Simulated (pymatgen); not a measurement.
# Rh seen with X-rays and with neutrons

Rhodium in the cubic space group Fm3̄m, a = 3.796 Å. The two patterns below are simulations from the same structure, for Cu Kα radiation (1.5418 Å) and neutrons of 1.494 Å (without magnetic scattering). The axis Q = 4π sin θ/λ doesn’t depend on the wavelength, so lines of the same planes stand at the same place.

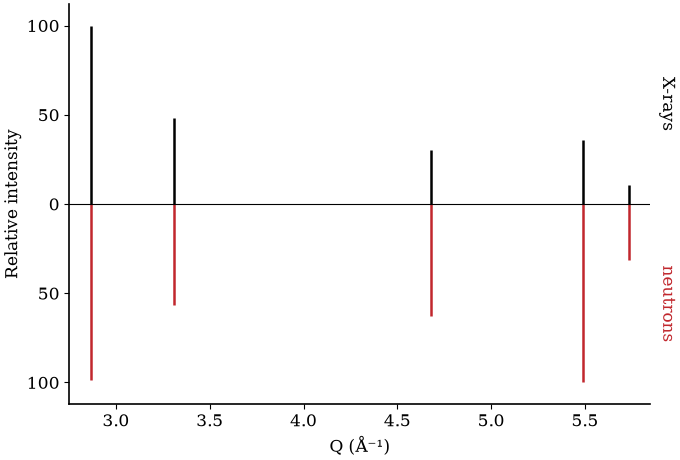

In the range that both cover, (111) (d = 2.191 Å) is the strongest line with X-rays and (311) (d = 1.144 Å) with neutrons. (311) goes from 36 % with X-rays to 100 % with neutrons. Both patterns are scaled to their strongest line in the range shown; lines under about 1 % are missing.

Measured cost of the runs behind these results (pymatgen, Rh), all on 1 thread of Arm Neoverse N1, shared host:

| run | wall time |
| --- | --- |
| X-ray powder pattern | 2.7 s |
| neutron powder pattern | 2.9 s |
